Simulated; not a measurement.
# CaS (Oldhamite): band edges against volume, part 2 of 3

Wanted: the band edges of CaS (Oldhamite) over a range of volumes.

DFT PBE, scalar-relativistic, plane waves, PAW.

So far, gap on the ground-state mesh (eV): step 2 (run at the given cell) 2.35; step 3 (another volume, V/V0 1.06) 2.47; step 4 (bands over the whole zone, band mesh 14×14×14, V/V0 1.06) 2.47; step 5 (curvature at the band edges, V/V0 1.06) 2.47.

The database entry behind the starting cell differs from later determinations by our own check (0.1 to 0.3 % short, probably kX units), so it need not match the best structure at ambient conditions.

## Step 7: Bands over the whole zone, band mesh 14×14×14, V/V0 1.03

Contents of input.yaml:

```yaml
crystal:
  lattice:
    - [0.0, 2.8711503456, 2.8711503456]
    - [2.8711503456, 0.0, 2.8711503456]
    - [2.8711503456, 2.8711503456, 0.0]
  atoms:
    - { symbol: Ca, position: [0.0, 0.0, 0.0] }
    - { symbol: S, position: [0.5, 0.5, 0.5] }
kpoints:
  mp_grid: { grid: [8, 8, 8] }
  band_path:
    path:
      - [[0.0, 0.0, 0.0], [0.5, 0.0, 0.5], [0.625, 0.25, 0.625]]
      - [[0.375, 0.375, 0.75], [0.0, 0.0, 0.0], [0.5, 0.5, 0.5], [0.5, 0.25, 0.75], [0.5, 0.0, 0.5]]
    npoints: 8
hamiltonian:
  xc: pbe
scf:
  occupations: { method: gaussian, width: 0.01 }
  n_extra_bands: 8
output:
  eigenvalues: true
  boltztrap: { nscf_kmesh: [14, 14, 14] }
checkpoint:
  read: start.run
  write: ck
  compress: false
  write_wavefunctions: false
  write_every: 100000
```

Launch:

```bash
$ dft run input.yaml --threads 4 --pin off --max-ram 8192MiB --backend cpu --events-out ev --progress --plain --runs-dir out
```

Numbers of over 12 decimals in the logs are rounded to 6 here.

What it wrote:

```text
[...]
Crystal: 2 atoms, lattice volume = 47.337 Å³
Basis set: ecut = 420 eV, 941 PW (Γ)
Bands: 16, of which v1, the nominal top of the filled ones, is band 8 counted from 1 (7 counted from 0)
Symmetry: 48 space group operations
[...]
k-points: 29 of 512
[...]
--- Band table (eV; the first three rows and the last of 29) ---
  k-point 0: bands = [... 4 lower, -5.5238, 5.7159, 5.7159, 5.7159, 9.7167, 9.8810, 9.8810, 9.8810, ... 4 higher]
  k-point 1: bands = [... 4 lower, -5.4232, 5.0724, 5.5033, 5.5033, 9.8489, 10.1008, 10.1008, 10.5009, ... 4 higher]
  k-point 2: bands = [... 4 lower, -5.1681, 3.9418, 5.0815, 5.0815, 9.9749, 10.6587, 10.6587, 11.8088, ... 4 higher]
  k-point 28: bands = [... 4 lower, -4.8233, 3.9829, 3.9829, 4.2201, 10.5111, 10.5111, 11.6293, 12.0283, ... 4 higher]
[key lines of the parts left out:]
SCF converged after 3 iterations
Free energy (F): -2723.259990 eV
Fermi energy:    6.923579 eV
```

Wall time 0.97 s (4 threads of Arm Neoverse V2, shared host); peak memory 0.28 GiB; 3.2 s of CPU time.

Electronic bands along the path, in eV, zero at the Fermi level of the run; v1 is the highest filled band, c1 the lowest empty one:

| point | v3 | v2 | v1 | c1 | c2 | c3 | c4 |
| --- | --- | --- | --- | --- | --- | --- | --- |
| Γ | -1.21 | -1.21 | -1.21 | 2.79 | 2.96 | 2.96 | 2.96 |
| X | -3.43 | -2.00 | -2.00 | 1.21 | 4.34 | 4.69 | 5.44 |
| U | -3.19 | -3.02 | -2.19 | 2.48 | 5.01 | 5.11 | 5.13 |
| jump to K | -3.19 | -3.02 | -2.19 | 2.48 | 5.01 | 5.11 | 5.13 |
| Γ | -1.21 | -1.21 | -1.21 | 2.79 | 2.96 | 2.96 | 2.96 |
| L | -4.21 | -2.31 | -2.31 | 3.96 | 4.77 | 4.91 | 4.91 |
| W | -2.94 | -2.94 | -2.70 | 3.59 | 3.59 | 4.71 | 5.11 |
| X | -3.43 | -2.00 | -2.00 | 1.21 | 4.34 | 4.69 | 5.44 |

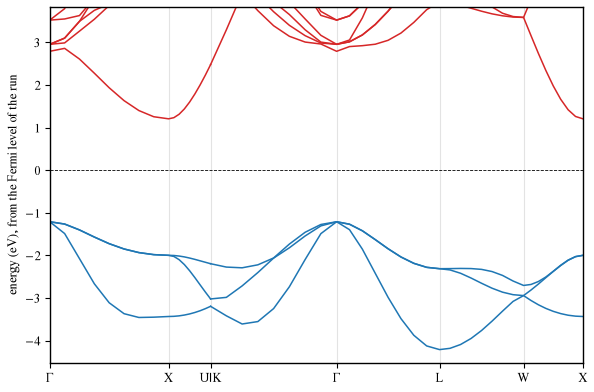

Electronic bands along the path; lines of filled and empty bands in two colours.

The path shows an indirect gap of 2.42 eV (valence top at Γ, conduction bottom at X). The least direct gap is 3.20 eV.

## Step 8: Curvature at the band edges, V/V0 1.03

input.yaml, the sections that differ from step 7:

```yaml
kpoints:
  mp_grid: { grid: [8, 8, 8] }
output:
  eigenvalues: true
  eigenstates:
    kpoints:
      - [0.0, -0.5, -0.5]
      - [0.0, -0.496344338, -0.496344338]
      - [0.003655662, -0.5, -0.496344338]
      - [0.003655662, -0.496344338, -0.5]
      - [0.002584944, -0.497415056, -0.494830113]
      - [-0.002584944, -0.497415056, -0.5]
      - [0.002584944, -0.494830113, -0.497415056]
      - [-0.002584944, -0.5, -0.497415056]
      [... 98 more points cut here ...]
# crystal, hamiltonian, scf, checkpoint: as in step 7
```

What it wrote:

```text
[...]
Crystal: 2 atoms, lattice volume = 47.337 Å³
Basis set: ecut = 420 eV, 941 PW (Γ)
Bands: 16, of which v1, the nominal top of the filled ones, is band 8 counted from 1 (7 counted from 0)
Symmetry: 48 space group operations
[...]
k-points: 29 of 512
[...]
--- Band table (eV; the first three rows and the last of 29) ---
  k-point 0: bands = [... 4 lower, -5.5238, 5.7159, 5.7159, 5.7159, 9.7167, 9.8810, 9.8810, 9.8810, ... 4 higher]
  k-point 1: bands = [... 4 lower, -5.4232, 5.0724, 5.5033, 5.5033, 9.8489, 10.1008, 10.1008, 10.5009, ... 4 higher]
  k-point 2: bands = [... 4 lower, -5.1681, 3.9418, 5.0815, 5.0815, 9.9749, 10.6587, 10.6587, 11.8088, ... 4 higher]
  k-point 28: bands = [... 4 lower, -4.8233, 3.9829, 3.9829, 4.2201, 10.5111, 10.5111, 11.6293, 12.0283, ... 4 higher]
[key lines of the parts left out:]
SCF converged after 3 iterations
Free energy (F): -2723.259990 eV
Fermi energy:    6.923579 eV
```

Wall time 0.89 s (4 threads); peak memory 0.28 GiB.

Principal masses from central differences at 0.008 and 0.03 1/Å; none where several bands meet, where no mass tensor could be fitted or where the gap at the point is too small for a parabola. Band extrema:

| band | point | k1 | k2 | k3 | valleys in the zone | degeneracy | E - E_VBM (eV) | direct gap there (eV) | m1 (m_e) | m2 (m_e) | m3 (m_e) | DOS mass of one valley (m_e) | conductivity mass (m_e) | non-parabolicity (1/eV) |
| --- | --- | --- | --- | --- | --- | --- | --- | --- | --- | --- | --- | --- | --- | --- |
| conduction | X | 0 | -0.5 | -0.5 | 3 | 1 | 2.415 | 3.204 | 0.32 | 0.32 | 1.44 | 0.528 | 0.432 | - |
| valence | Γ | 0 | 0 | 0 | 1 | 3 | 0 | 4.001 | - | - | - | - | - | - |

At V/V0 = 1.03 the gap is 2.42 eV, from Γ to X, against 2.47 eV (Γ to X) at 1.06.

## Step 9: Another volume, V/V0 0.97

The next volume of the series.

The cell differs from the one that the last finished run ended in (a 4.060 → 3.980 Å, b 4.060 → 3.980 Å, c 4.060 → 3.980 Å).

Contents of input.yaml:

```yaml
crystal:
  lattice:
    - [0.0, 2.8142808648, 2.8142808648]
    - [2.8142808648, 0.0, 2.8142808648]
    - [2.8142808648, 2.8142808648, 0.0]
  atoms:
    - { symbol: Ca, position: [0.0, 0.0, 0.0] }
    - { symbol: S, position: [0.5, 0.5, 0.5] }
kpoints:
  mp_grid: { grid: [8, 8, 8] }
hamiltonian:
  xc: pbe
scf:
  occupations: { method: gaussian, width: 0.02 }
output:
  forces: true
  stress: true
  eigenvalues: true
```

What it wrote:

```text
[...]
Crystal: 2 atoms, lattice volume = 44.579 Å³
Basis set: ecut = 420 eV, 893 PW (Γ), exchange–correlation on 54×54×54 points (8 copies of the dense FFT grid, shifted against one another)
Bands: 12, of which v1, the nominal top of the filled ones, is band 8 counted from 1 (7 counted from 0)
Symmetry: 48 space group operations
[...]
k-points: 29 of 512
[...]
--- Band table (eV; the first three rows and the last of 29) ---
  k-point 0: bands = [... 4 lower, -5.0978, 6.3401, 6.3401, 6.3401, 10.4961, 10.4961, 10.4961, 10.7196]
  k-point 1: bands = [... 4 lower, -4.9808, 5.6599, 6.0991, 6.0991, 10.5197, 10.7350, 10.7350, 11.4789]
  k-point 2: bands = [... 4 lower, -4.6834, 4.4539, 5.6292, 5.6292, 10.6547, 11.3409, 11.3409, 12.6182]
  k-point 28: bands = [... 4 lower, -4.3050, 4.4952, 4.4952, 4.7226, 11.2008, 11.2008, 12.4405, 12.9129]
[key lines of the parts left out:]
SCF converged after 7 iterations
Free energy (F): -2723.245508 eV
Fermi energy:    7.479695 eV
P = ⅓ Tr σ = 2.7473 GPa (27.473 kbar)
```

The job ended after 0.35 s (4 threads; peak memory 0.28 GiB; 0.99 s of CPU time).

The run ends at a pressure of 2.75 GPa.

## Step 10: Band mesh and path, band mesh 14×14×14, V/V0 0.97

input.yaml, the sections that differ from step 9:

```yaml
kpoints:
  mp_grid: { grid: [8, 8, 8] }
  band_path:
    path:
      - [[0.0, 0.0, 0.0], [0.5, 0.0, 0.5], [0.625, 0.25, 0.625]]
      - [[0.375, 0.375, 0.75], [0.0, 0.0, 0.0], [0.5, 0.5, 0.5], [0.5, 0.25, 0.75], [0.5, 0.0, 0.5]]
    npoints: 8
scf:
  occupations: { method: gaussian, width: 0.01 }
  n_extra_bands: 8
output:
  eigenvalues: true
  boltztrap: { nscf_kmesh: [14, 14, 14] }
checkpoint:
  read: start.run
  write: ck
  compress: false
  write_wavefunctions: false
  write_every: 100000
# crystal, hamiltonian: as in step 9
```

What it wrote:

```text
[...]
Crystal: 2 atoms, lattice volume = 44.579 Å³
Basis set: ecut = 420 eV, 893 PW (Γ)
Bands: 16, of which v1, the nominal top of the filled ones, is band 8 counted from 1 (7 counted from 0)
Symmetry: 48 space group operations
[...]
k-points: 29 of 512
[...]
--- Band table (eV; the first three rows and the last of 29) ---
  k-point 0: bands = [... 4 lower, -5.0977, 6.3402, 6.3402, 6.3402, 10.4961, 10.4961, 10.4961, 10.7196, ... 4 higher]
  k-point 1: bands = [... 4 lower, -4.9807, 5.6600, 6.0992, 6.0992, 10.5197, 10.7349, 10.7349, 11.4790, ... 4 higher]
  k-point 2: bands = [... 4 lower, -4.6833, 4.4540, 5.6293, 5.6293, 10.6547, 11.3408, 11.3408, 12.6182, ... 4 higher]
  k-point 28: bands = [... 4 lower, -4.3048, 4.4952, 4.4952, 4.7227, 11.2007, 11.2007, 12.4404, 12.9128, ... 4 higher]
[key lines of the parts left out:]
SCF converged after 3 iterations
Free energy (F): -2723.245514 eV
Fermi energy:    7.479730 eV
```

Run time: 0.99 s. Hardware: 4 threads; peak memory 0.27 GiB.

## Step 11: Curvature at the band edges, V/V0 0.97

input.yaml, the sections that differ from step 10:

```yaml
kpoints:
  mp_grid: { grid: [8, 8, 8] }
output:
  eigenvalues: true
  eigenstates:
    kpoints:
      - [0.0, -0.5, -0.5]
      - [0.0, -0.496416746, -0.496416746]
      - [0.003583254, -0.5, -0.496416746]
      - [0.003583254, -0.496416746, -0.5]
      - [0.002533743, -0.497466257, -0.494932514]
      - [-0.002533743, -0.497466257, -0.5]
      - [0.002533743, -0.494932514, -0.497466257]
      - [-0.002533743, -0.5, -0.497466257]
      [... 98 more points cut here ...]
# crystal, hamiltonian, scf, checkpoint: as in step 10
```

What it wrote:

```text
[...]
Crystal: 2 atoms, lattice volume = 44.579 Å³
Basis set: ecut = 420 eV, 893 PW (Γ)
Bands: 16, of which v1, the nominal top of the filled ones, is band 8 counted from 1 (7 counted from 0)
Symmetry: 48 space group operations
[...]
k-points: 29 of 512
[...]
--- Band table (eV; the first three rows and the last of 29) ---
  k-point 0: bands = [... 4 lower, -5.0977, 6.3402, 6.3402, 6.3402, 10.4961, 10.4961, 10.4961, 10.7196, ... 4 higher]
  k-point 1: bands = [... 4 lower, -4.9807, 5.6600, 6.0992, 6.0992, 10.5197, 10.7349, 10.7349, 11.4790, ... 4 higher]
  k-point 2: bands = [... 4 lower, -4.6833, 4.4540, 5.6293, 5.6293, 10.6547, 11.3408, 11.3408, 12.6182, ... 4 higher]
  k-point 28: bands = [... 4 lower, -4.3048, 4.4952, 4.4952, 4.7227, 11.2007, 11.2007, 12.4404, 12.9128, ... 4 higher]
[key lines of the parts left out:]
SCF converged after 3 iterations
Free energy (F): -2723.245514 eV
Fermi energy:    7.479730 eV
```

Wall time 0.86 s (4 threads); peak memory 0.27 GiB; 2.8 s of CPU time.

At V/V0 = 0.97 the gap is 2.28 eV, from Γ to X, against 2.42 eV (Γ to X) at 1.03.

## Step 12: Another volume, V/V0 0.94

The next volume of the series.

The cell differs from the one that the last finished run ended in (a 3.980 → 3.939 Å, b 3.980 → 3.939 Å, c 3.980 → 3.939 Å).

Contents of input.yaml:

```yaml
crystal:
  lattice:
    - [0.0, 2.7849633071, 2.7849633071]
    - [2.7849633071, 0.0, 2.7849633071]
    - [2.7849633071, 2.7849633071, 0.0]
  atoms:
    - { symbol: Ca, position: [0.0, 0.0, 0.0] }
    - { symbol: S, position: [0.5, 0.5, 0.5] }
kpoints:
  mp_grid: { grid: [8, 8, 8] }
hamiltonian:
  xc: pbe
scf:
  occupations: { method: gaussian, width: 0.02 }
output:
  forces: true
  stress: true
  eigenvalues: true
```

What it wrote:

```text
[...]
Crystal: 2 atoms, lattice volume = 43.200 Å³
Basis set: ecut = 420 eV, 869 PW (Γ), exchange–correlation on 54×54×54 points (8 copies of the dense FFT grid, shifted against one another)
Bands: 12, of which v1, the nominal top of the filled ones, is band 8 counted from 1 (7 counted from 0)
Symmetry: 48 space group operations
[...]
k-points: 29 of 512
[...]
--- Band table (eV; the first three rows and the last of 29) ---
  k-point 0: bands = [... 4 lower, -4.8640, 6.6840, 6.6840, 6.6840, 10.8263, 10.8263, 10.8263, 11.2721]
  k-point 1: bands = [... 4 lower, -4.7373, 5.9836, 6.4266, 6.4266, 10.8709, 11.0755, 11.0755, 11.9303]
  k-point 2: bands = [... 4 lower, -4.4152, 4.7364, 5.9293, 5.9293, 11.0195, 11.7073, 11.7073, 13.0564]
  k-point 28: bands = [... 4 lower, -4.0196, 4.7795, 4.7795, 4.9989, 11.5729, 11.5729, 12.8796, 13.3921]
[key lines of the parts left out:]
SCF converged after 6 iterations
Free energy (F): -2723.212331 eV
Fermi energy:    7.782775 eV
P = ⅓ Tr σ = 5.0218 GPa (50.218 kbar)
```

The job ended after 0.34 s (4 threads; peak memory 0.28 GiB).

The run ends at a pressure of 5.02 GPa.

## Step 13: Bands over the whole zone, band mesh 14×14×14, V/V0 0.94

input.yaml, the sections that differ from step 12:

```yaml
kpoints:
  mp_grid: { grid: [8, 8, 8] }
  band_path:
    path:
      - [[0.0, 0.0, 0.0], [0.5, 0.0, 0.5], [0.625, 0.25, 0.625]]
      - [[0.375, 0.375, 0.75], [0.0, 0.0, 0.0], [0.5, 0.5, 0.5], [0.5, 0.25, 0.75], [0.5, 0.0, 0.5]]
    npoints: 8
scf:
  occupations: { method: gaussian, width: 0.01 }
  n_extra_bands: 8
output:
  eigenvalues: true
  boltztrap: { nscf_kmesh: [14, 14, 14] }
checkpoint:
  read: start.run
  write: ck
  compress: false
  write_wavefunctions: false
  write_every: 100000
# crystal, hamiltonian: as in step 12
```

What it wrote:

```text
[...]
Crystal: 2 atoms, lattice volume = 43.200 Å³
Basis set: ecut = 420 eV, 869 PW (Γ)
Bands: 16, of which v1, the nominal top of the filled ones, is band 8 counted from 1 (7 counted from 0)
Symmetry: 48 space group operations
[...]
k-points: 29 of 512
[...]
--- Band table (eV; the first three rows and the last of 29) ---
  k-point 0: bands = [... 4 lower, -4.8638, 6.6842, 6.6842, 6.6842, 10.8262, 10.8262, 10.8262, 11.2721, ... 4 higher]
  k-point 1: bands = [... 4 lower, -4.7371, 5.9837, 6.4267, 6.4267, 10.8708, 11.0754, 11.0754, 11.9302, ... 4 higher]
  k-point 2: bands = [... 4 lower, -4.4150, 4.7365, 5.9295, 5.9295, 11.0195, 11.7072, 11.7072, 13.0563, ... 4 higher]
  k-point 28: bands = [... 4 lower, -4.0194, 4.7797, 4.7797, 4.9991, 11.5728, 11.5728, 12.8795, 13.3919, ... 4 higher]
[key lines of the parts left out:]
SCF converged after 3 iterations
Free energy (F): -2723.212338 eV
Fermi energy:    7.782839 eV
```

Wall time 0.9 s (4 threads); peak memory 0.28 GiB; 3 s of CPU time.

The electronic bands at the labelled points (eV, zero at the Fermi level of the run; v1 is the highest filled band, c1 the lowest empty one):

| point | v3 | v2 | v1 | c1 | c2 | c3 | c4 |
| --- | --- | --- | --- | --- | --- | --- | --- |
| Γ | -1.10 | -1.10 | -1.10 | 3.04 | 3.04 | 3.04 | 3.49 |
| X | -3.51 | -1.95 | -1.95 | 1.10 | 4.62 | 5.25 | 5.95 |
| U | -3.27 | -3.11 | -2.21 | 2.54 | 5.43 | 5.55 | 5.58 |
| jump to K | -3.27 | -3.11 | -2.21 | 2.54 | 5.43 | 5.55 | 5.58 |
| Γ | -1.10 | -1.10 | -1.10 | 3.04 | 3.04 | 3.04 | 3.49 |
| L | -4.42 | -2.39 | -2.39 | 4.24 | 5.19 | 5.31 | 5.31 |
| W | -3.00 | -3.00 | -2.78 | 3.79 | 3.79 | 5.10 | 5.61 |
| X | -3.51 | -1.95 | -1.95 | 1.10 | 4.62 | 5.25 | 5.95 |

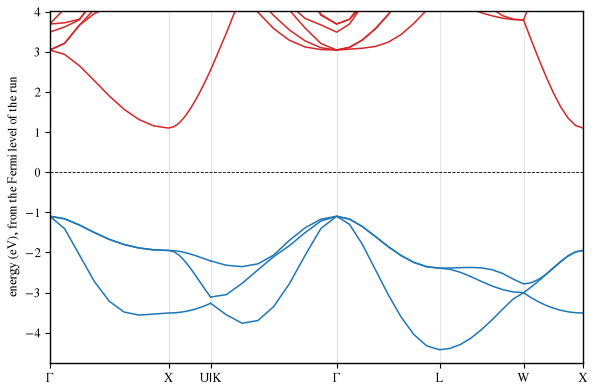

Electronic bands along the path; lines of filled and empty bands in two colours.

The path shows an indirect gap of 2.20 eV (valence top at Γ, conduction bottom at X). The least direct gap is 3.05 eV.

## Step 14: Effective masses, V/V0 0.94

input.yaml, the sections that differ from step 13:

```yaml
kpoints:
  mp_grid: { grid: [8, 8, 8] }
output:
  eigenvalues: true
  eigenstates:
    kpoints:
      - [0.0, -0.5, -0.5]
      - [0.0, -0.496454075, -0.496454075]
      - [0.003545925, -0.5, -0.496454075]
      - [0.003545925, -0.496454075, -0.5]
      - [0.002507348, -0.497492652, -0.494985304]
      - [-0.002507348, -0.497492652, -0.5]
      - [0.002507348, -0.494985304, -0.497492652]
      - [-0.002507348, -0.5, -0.497492652]
      [... 98 more points cut here ...]
# crystal, hamiltonian, scf, checkpoint: as in step 13
```

What it wrote:

```text
[...]
Crystal: 2 atoms, lattice volume = 43.200 Å³
Basis set: ecut = 420 eV, 869 PW (Γ)
Bands: 16, of which v1, the nominal top of the filled ones, is band 8 counted from 1 (7 counted from 0)
Symmetry: 48 space group operations
[...]
k-points: 29 of 512
[...]
--- Band table (eV; the first three rows and the last of 29) ---
  k-point 0: bands = [... 4 lower, -4.8638, 6.6842, 6.6842, 6.6842, 10.8262, 10.8262, 10.8262, 11.2721, ... 4 higher]
  k-point 1: bands = [... 4 lower, -4.7371, 5.9837, 6.4267, 6.4267, 10.8708, 11.0754, 11.0754, 11.9302, ... 4 higher]
  k-point 2: bands = [... 4 lower, -4.4150, 4.7365, 5.9295, 5.9295, 11.0195, 11.7072, 11.7072, 13.0563, ... 4 higher]
  k-point 28: bands = [... 4 lower, -4.0194, 4.7797, 4.7797, 4.9991, 11.5728, 11.5728, 12.8795, 13.3919, ... 4 higher]
[key lines of the parts left out:]
SCF converged after 3 iterations
Free energy (F): -2723.212338 eV
Fermi energy:    7.782839 eV
```

Run time: 0.81 s. Hardware: 4 threads; peak memory 0.28 GiB.

At V/V0 = 0.94 the gap is 2.20 eV, from Γ to X, against 2.28 eV (Γ to X) at 0.97.

## Step 15: Another volume, V/V0 0.9

The next volume of the series.

The cell differs from the one that the last finished run ended in (a 3.939 → 3.882 Å, b 3.939 → 3.882 Å, c 3.939 → 3.882 Å).

Contents of input.yaml:

```yaml
crystal:
  lattice:
    - [0.0, 2.7448863204, 2.7448863204]
    - [2.7448863204, 0.0, 2.7448863204]
    - [2.7448863204, 2.7448863204, 0.0]
  atoms:
    - { symbol: Ca, position: [0.0, 0.0, 0.0] }
    - { symbol: S, position: [0.5, 0.5, 0.5] }
kpoints:
  mp_grid: { grid: [8, 8, 8] }
hamiltonian:
  xc: pbe
scf:
  occupations: { method: gaussian, width: 0.02 }
output:
  forces: true
  stress: true
  eigenvalues: true
```

What it wrote:

```text
[...]
Crystal: 2 atoms, lattice volume = 41.362 Å³
Basis set: ecut = 420 eV, 869 PW (Γ), exchange–correlation on 54×54×54 points (8 copies of the dense FFT grid, shifted against one another)
Bands: 12, of which v1, the nominal top of the filled ones, is band 8 counted from 1 (7 counted from 0)
Symmetry: 48 space group operations
[...]
k-points: 29 of 512
[...]
--- Band table (eV; the first three rows and the last of 29) ---
  k-point 0: bands = [... 4 lower, -4.5268, 7.1806, 7.1806, 7.1806, 11.2929, 11.2929, 11.2929, 11.9813]
  k-point 1: bands = [... 4 lower, -4.3855, 6.4507, 6.8982, 6.8982, 11.3626, 11.5568, 11.5568, 12.4738]
  k-point 2: bands = [... 4 lower, -4.0260, 5.1448, 6.3606, 6.3606, 11.5356, 12.2256, 12.2256, 13.6800]
  k-point 28: bands = [... 4 lower, -3.6076, 5.1929, 5.1929, 5.3972, 12.1010, 12.1010, 13.5042, 14.0741]
[key lines of the parts left out:]
SCF converged after 6 iterations
Free energy (F): -2723.134579 eV
Fermi energy:    8.216537 eV
P = ⅓ Tr σ = 8.6557 GPa (86.557 kbar)
```

Wall time 0.34 s (4 threads); peak memory 0.28 GiB; 0.95 s of CPU time.

The run ends at a pressure of 8.66 GPa.

## Step 16: Band mesh and path, band mesh 16×16×16, V/V0 0.9

input.yaml, the sections that differ from step 15:

```yaml
kpoints:
  mp_grid: { grid: [8, 8, 8] }
  band_path:
    path:
      - [[0.0, 0.0, 0.0], [0.5, 0.0, 0.5], [0.625, 0.25, 0.625]]
      - [[0.375, 0.375, 0.75], [0.0, 0.0, 0.0], [0.5, 0.5, 0.5], [0.5, 0.25, 0.75], [0.5, 0.0, 0.5]]
    npoints: 8
scf:
  occupations: { method: gaussian, width: 0.01 }
  n_extra_bands: 8
output:
  eigenvalues: true
  boltztrap: { nscf_kmesh: [16, 16, 16] }
checkpoint:
  read: start.run
  write: ck
  compress: false
  write_wavefunctions: false
  write_every: 100000
# crystal, hamiltonian: as in step 15
```

What it wrote:

```text
[...]
Crystal: 2 atoms, lattice volume = 41.362 Å³
Basis set: ecut = 420 eV, 869 PW (Γ)
Bands: 16, of which v1, the nominal top of the filled ones, is band 8 counted from 1 (7 counted from 0)
Symmetry: 48 space group operations
[...]
k-points: 29 of 512
[...]
--- Band table (eV; the first three rows and the last of 29) ---
  k-point 0: bands = [... 4 lower, -4.5266, 7.1808, 7.1808, 7.1808, 11.2928, 11.2928, 11.2928, 11.9812, ... 4 higher]
  k-point 1: bands = [... 4 lower, -4.3852, 6.4509, 6.8984, 6.8984, 11.3625, 11.5567, 11.5567, 12.4737, ... 4 higher]
  k-point 2: bands = [... 4 lower, -4.0257, 5.1449, 6.3608, 6.3608, 11.5356, 12.2254, 12.2254, 13.6799, ... 4 higher]
  k-point 28: bands = [... 4 lower, -3.6073, 5.1930, 5.1930, 5.3974, 12.1010, 12.1010, 13.5042, 14.0739, ... 4 higher]
[key lines of the parts left out:]
SCF converged after 3 iterations
Free energy (F): -2723.134588 eV
Fermi energy:    8.216617 eV
```

The job ended after 1 s (4 threads; peak memory 0.28 GiB; 3.4 s of CPU time).

[end of part 2 of 3]

[Launcher and loader lines and one remark on files are left out of these logs.]

[Logs are printed without paths, hosts, clocks, repeated set-up lines and the standing remarks that a program may print on its own settings, such as how far it seeks lower states.]

[Hosts, paths, dates, database ids (printed as entryN), source tags and the programs' standing remarks are cut or masked in the printed files.]
